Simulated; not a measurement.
# Heat capacity of CaS from its phonons

Oldhamite (CaS, space group Fm3̄m, No. 225); a = 5.564 Å. The phonons behind the curve were computed with LDA by linear response on a 4 × 4 × 4 mesh of wavevectors (a plane-wave cutoff of 420 eV and 8 × 8 × 8 k-points), at the computed lattice constants.

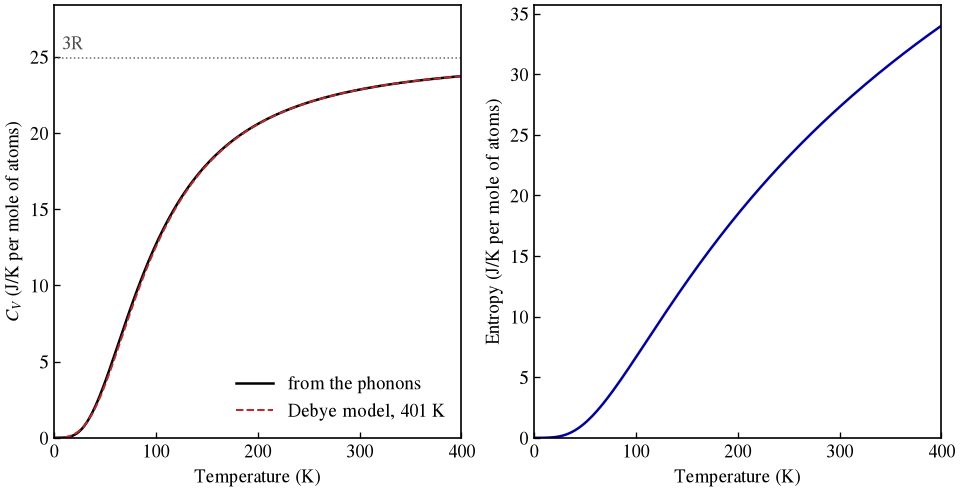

At 300 K the heat capacity is 22.9 J/K per mole of atoms, 92 % of the classical 3R = 24.9. It passes half of the classical value at 99 K. The highest phonon frequency is 353 cm⁻¹, which corresponds to 508 K: far below that temperature the stiffest modes are hardly excited. The dashed line is a Debye model with 401 K, taken from the second moment of the spectrum. It departs most near 65 K, where it is 0.2 J/K lower than the sum over the computed modes. The vibrational entropy at 300 K is 27.3 J/K per mole of atoms. All of this is harmonic, at constant volume.

Run time: 39 s on 4 threads of Intel Xeon Platinum 8488C (Sapphire Rapids), shared host (DFPT phonons, LDA, CaS, 2 atoms, k-mesh 8×8×8, cutoff 420 eV, q-mesh 4×4×4).
